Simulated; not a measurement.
Single-point calculation, with input and output: TiO

System: TiO (P4/mmm, 6 atoms in the cell).
Method: DFT PBEsol, scalar-relativistic, plane waves, PAW, no spin polarisation.

The structure derives from a Materials Project entry. It belongs to a series of runs on one base structure; here: strain -0.0750 x Voigt [0, 1, 0, 0, 0, 0], atoms carried along.

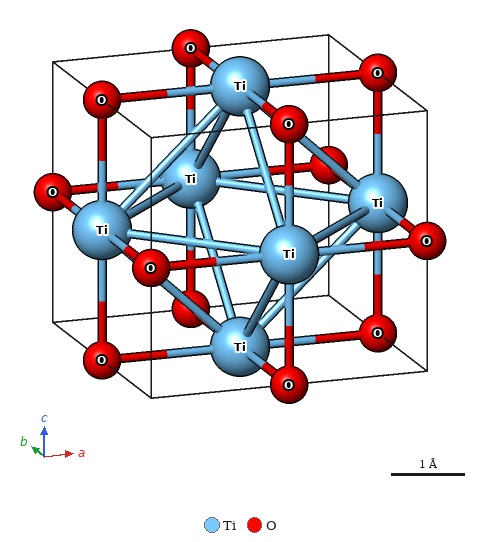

Fig. 1: The input geometry (ball-and-stick view of the cell of the calculation, set on other vectors, seen slightly off an axis). An atom can appear more than once, as a periodic image.

The input
```yaml
crystal:
  lattice:
    - [4.0335084229, 0.0, 0.0]
    - [0.0, 3.7309952912, 0.0]
    - [0.0, 0.0, 4.0335084229]
  atoms:
    - { symbol: Ti, position: [0.5, 0.5, 0.0] }
    - { symbol: Ti, position: [0.0, 0.5, 0.5] }
    - { symbol: Ti, position: [0.5, 0.0, 0.5] }
    - { symbol: O, position: [0.0, 0.5, 0.0] }
    - { symbol: O, position: [0.5, 0.0, 0.0] }
    - { symbol: O, position: [0.0, 0.0, 0.5] }
basis:
  ecutwfc: 420
kpoints:
  mp_grid: { grid: [12, 12, 12] }
hamiltonian:
  xc: pbesol
scf:
  occupations: { method: gaussian, width: 0.15 }
output:
  forces: true
  stress: true
  eigenvalues: true
  write_density: true
  write_potential: true
  elf: true
  volumetric_format: npy
```

Machine: 1 thread of Intel Xeon @ 2.50GHz (Skylake/Cascade Lake), 189 GiB of memory available, shared host.

Command:
```bash
dft run input.yaml --threads 1 --pin off --max-ram 2560MiB --backend cpu --events-out ev --progress --plain --runs-dir out
```

Log
```
Engine: dft, x86_64-unknown-linux-gnu
Pseudopotentials: kind: paw
Pseudopotential: Ti, paw, valence charge 12, recommended cutoff 420 eV (normal), Ti.paw
Pseudopotential: O, paw, valence charge 6, recommended cutoff 420 eV (normal), O.paw
Functional definition: PBEsol
  exchange = pbesol_x
  correlation = pbesol_c
Crystal: 6 atoms, lattice volume = 60.700 Å³
Basis set: ecut = 420 eV, 1189 PW (Γ), exchange–correlation on 54×50×54 points (8 copies of the dense FFT grid, shifted against one another)
Bands: 33, of which v1, the nominal top of the filled ones, is band 27 counted from 1 (26 counted from 0)
Symmetry: 16 space group operations
Space group: P4/mmm (ITA 123), of the structure as read, at distance tolerance 3.9e-5 Å
k-points: 196 of 1728
Non-local potential: Ti, projectors of the file, l = 0: 3, l = 1: 2, l = 2: 3, l = 3: 1
Non-local potential: O, projectors of the file, l = 0: 2, l = 1: 2, l = 2: 1
PAW form: soft (Blöchl's): semilocal exchange-correlation on the pseudo side does not see the compensation charge
PAW frozen core: Ti, regenerated for the run's functional, and the local potential with it (the file was generated under x = pbe(κ = 0.804, μ = 0.2195149727645171), c = pbe(β = 0.06672455060314922))
PAW frozen core: O, regenerated for the run's functional, and the local potential with it (the file was generated under x = pbe(κ = 0.804, μ = 0.2195149727645171), c = pbe(β = 0.06672455060314922))
PAW one-centre angular grid: Ti, 590 points (default); XC on 64 Gauss nodes
PAW one-centre angular grid: O, 110 points (default); XC on 64 Gauss nodes
Initial density: superposition of atomic densities (neutral atoms: chi_scale 0, normalization atom), corrected by the library's trained network
Initial wavefunctions: pseudopotential atomic-orbital guess
Functional: x = pbesol(κ = 0.804, μ = 0.12345679012345678), c = pbesol(β = 0.046)
SCF iter   1: F=—  HF=-9111.470243 eV  |F-HF|=—  |Δ(HF+E_count)|=         —  Δρ=1.74e-2  dr2=1.38e-1  ethr=1.77e-3  ⟨swp⟩=4.4  Hψ=25420  notcnv=0
preconditioner: auto → LDOS  [metal: Δε(μ)=0.002 eV  Ē_g=9.312 eV  σ=0.150 eV  W_gap=0.01  n_scr=18 (ndim 8)  ℏωp=26.1 eV  f_vac=0.013  D(μ)=3.06/eV (n_scr^D=26)  β→1.0]
SCF iter   2: F=—  HF=-9111.463674 eV  |F-HF|=—  |Δ(HF+E_count)|=   6.57e-3  Δρ=1.66e-2  dr2=1.15e-1  ethr=2.55e-4  ⟨swp⟩=2.0  Hψ=11910  notcnv=0  defer=146
SCF iter   3: F=—  HF=-9111.434762 eV  |F-HF|=—  |Δ(HF+E_count)|=   2.89e-2  Δρ=2.36e-3  dr2=2.89e-3  ethr=2.13e-4  ⟨swp⟩=2.0  Hψ=9903  notcnv=0  defer=146
SCF iter   4: F=—  HF=-9111.434215 eV  |F-HF|=—  |Δ(HF+E_count)|=   5.47e-4  Δρ=6.17e-4  dr2=2.51e-4  ethr=5.35e-6  ⟨swp⟩=2.0  Hψ=9643  notcnv=0  defer=99
SCF iter   5: F=—  HF=-9111.434181 eV  |F-HF|=—  |Δ(HF+E_count)|=   3.31e-5  Δρ=1.43e-4  dr2=9.58e-6  ethr=4.65e-7  ⟨swp⟩=2.0  Hψ=8833  notcnv=0  defer=99
SCF iter   6: F=—  HF=-9111.433637 eV  |F-HF|=—  |Δ(HF+E_count)|=   5.44e-4  Δρ=5.51e-5  dr2=1.18e-6  ethr=1.77e-8  ⟨swp⟩=2.0  Hψ=11709  notcnv=0  defer=30
SCF iter   7: F=-9111.433637 eV  HF=-9111.433637 eV  |F-HF|=2.24e-8  |Δ(HF+E_count)|=   1.73e-7  Δρ=1.36e-5  dr2=6.17e-8  ethr=1.85e-10  ⟨swp⟩=11.5  Hψ=44049  notcnv=0
SCF 1 converged in 7 iterations: F = -9111.433637 eV  dr2 = 6.17e-8
  greatest PAW one-centre occupation: 0.999 electrons in one spin orbital (limit 2), on the Ti atom at site 1 (counted from 0), in its partial waves of l = 0
```

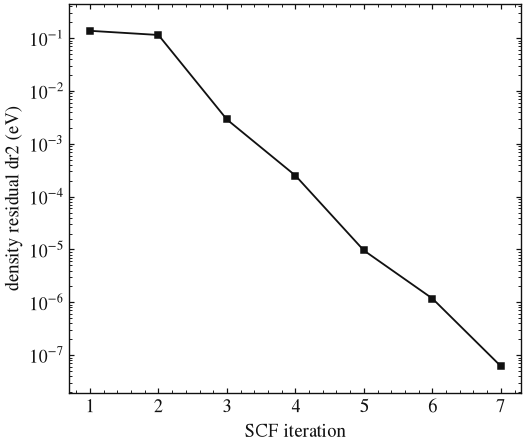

Fig. 2: Convergence of the self-consistent field: density residual dr2 against the SCF iteration. The residual falls at every step.

```
SCF converged after 7 iterations
Free energy (F): -9111.433637 eV
Harris-Foulkes:  -9111.433637 eV  (|F-HF|=2.24e-8)
Internal energy: -9111.398507 eV  (E = F + TS)
E sigma→0 (E₀):  -9111.416072 eV
Entropy (-TS):   -0.035130 eV (-5.855 meV/atom)
Fermi energy:    14.766482 eV
--- Per-component energies (eV) ---
  E_band       = -362.152247
  E_kinetic    = 1364.670544
  E_local      = -3108.448461  (includes V_loc(G=0)·N_el)
  E_nonlocal   = 169.724312
  E_hartree    = 1243.676245
  E_xc         = -516.330157
  E_vxc        = -655.429023  (∫ρ·V_xc dr)
  E_paw        = -3525.985625  (= ΣΔE_a)
  E_vpaw       = -620.033121  (= ΣTr[D̂ρ^β])
  E_aug_tail   = 0.007675  (compensation charges beyond the density's cutoff)
  E_ewald      = -4739.237056
  E_core_change = 0.524017  (= ΣΔE_core)
  E_smearing   = -0.035130  (= −TS)
  E_closure    = 0.000000  (closes the sum)
  Σ components = -9111.433637   (vs F -9111.433637, Δ=0.00e0)
--- Forces (eV/Å), atoms counted from 1 ---
  atom   1  Ti     0.00000000    -0.00000000    -0.00000000
  atom   2  Ti     0.00000000    -0.00000000    -0.00000000
  atom   3  Ti    -0.00000000    -0.00000000    -0.00000000
  atom   4  O      0.00000000    -0.00000000     0.00000000
  atom   5  O     -0.00000000    -0.00000000     0.00000000
  atom   6  O     -0.00000000    -0.00000000    -0.00000000
  max |Σ_I F_I| component: 8.99e-29 eV/Å
--- Stress (GPa, compression-positive) ---
       13.950691      -0.000000      -0.000000
       -0.000000      43.167245      -0.000000
       -0.000000      -0.000000      13.950691
  P = ⅓ Tr σ = 23.6895 GPa (236.895 kbar)
--- Band table (eV; the first three rows and the last of 196) ---
  k-point 0: bands = ["-41.9600", "-41.7573", "-41.6944", "-18.7858", "-18.6831", "-18.6831", "-18.5347", "-18.3150", "-18.3150", "-17.7787", "-17.7787", "-17.7432", "-5.9523", "-5.2834", "-4.4776", "8.7577", "8.7577", "9.4962", "10.4367", "10.4367", "10.6055", "10.7037", "11.4804", "11.4804", "11.9134", "12.9520", "13.0081", "13.0081", "16.1898", "16.1898", "16.4681", "16.8379", "17.4107"]
  k-point 1: bands = ["-41.9567", "-41.7593", "-41.6957", "-18.7801", "-18.6782", "-18.6769", "-18.5366", "-18.3196", "-18.3173", "-17.7920", "-17.7814", "-17.7475", "-5.9220", "-5.2740", "-4.4490", "8.6834", "8.7581", "9.4896", "10.2858", "10.3604", "10.6506", "10.6616", "11.3712", "11.4474", "11.8499", "13.0292", "13.0888", "13.1399", "16.1543", "16.2649", "16.5230", "16.8756", "17.4456"]
  k-point 2: bands = ["-41.9471", "-41.7655", "-41.6989", "-18.7638", "-18.6645", "-18.6592", "-18.5421", "-18.3323", "-18.3241", "-17.8290", "-17.7888", "-17.7595", "-5.8400", "-5.2475", "-4.3685", "8.4702", "8.7591", "9.4686", "9.9174", "10.1796", "10.5642", "10.6711", "11.2124", "11.3619", "11.7001", "13.0890", "13.4464", "13.4803", "16.0556", "16.4607", "16.6604", "16.9172", "17.4784"]
  k-point 195: bands = ["-41.8096", "-41.8096", "-41.7799", "-19.1590", "-19.1590", "-18.7706", "-18.5760", "-18.0719", "-18.0719", "-18.0565", "-17.7418", "-17.5700", "-3.9128", "-3.9128", "-3.5218", "6.3656", "6.7440", "7.0077", "7.0077", "7.5917", "8.1149", "8.1149", "10.8240", "12.1312", "13.6956", "13.6956", "14.7997", "15.6837", "17.6458", "17.8013", "17.8013", "18.0569", "18.2758"]
```

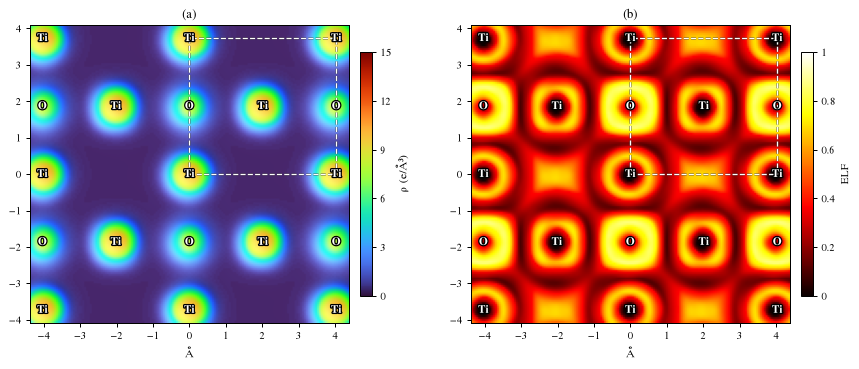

Fig. 3: (a) valence charge density (pseudo); (b) electron localisation function on the (010) plane of the conventional cell. The section cuts through Ti and O sites. Ti–O (1.87 Å): the density is about 0.84 e/Å³ at the midpoint; the ELF is about 0.20 at the midpoint; a polar contact without a shared pair, in a metal. Ti–Ti (2.75 Å): ρ is about 0.25 e/Å³ halfway; the ELF is about 0.20 at the midpoint; no localised pair between them. Ti–O (2.02 Å): ρ at the midpoint is about 0.56 e/Å³; the ELF is about 0.10 at the midpoint (a polar contact without a shared pair, in a metal). Away from the nuclei the density in this plane falls to 0.2 e/Å³ at its lowest. 5. The strong features right at Ti lie inside the PAW spheres (semicore, d or f shells) and say nothing about bonding. The fields are those of the smooth PAW valence density.

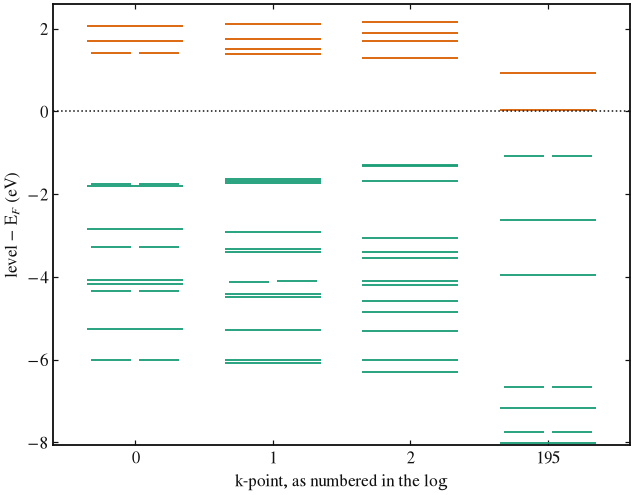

Fig. 4: Kohn–Sham levels near the Fermi level (dotted) at the few k-points that the log prints; levels within 0.02 eV of each other stand side by side. The system is metallic on the full mesh.

Key numbers

| quantity | value |
| --- | --- |
| outcome | converged |
| space group (tolerance 0.01 Å) | P4/mmm (123) |
| electrons treated | 54 |
| free energy | −9111.4336 eV |
| Fermi energy | 14.766 eV |
| gap on the k-point mesh | none (metallic) |
| pressure | 23.69 GPa |
| largest force (length of the vector) | under 0.001 eV/Å |
| wall time | 47 s |
| peak memory | 0.55 GiB |
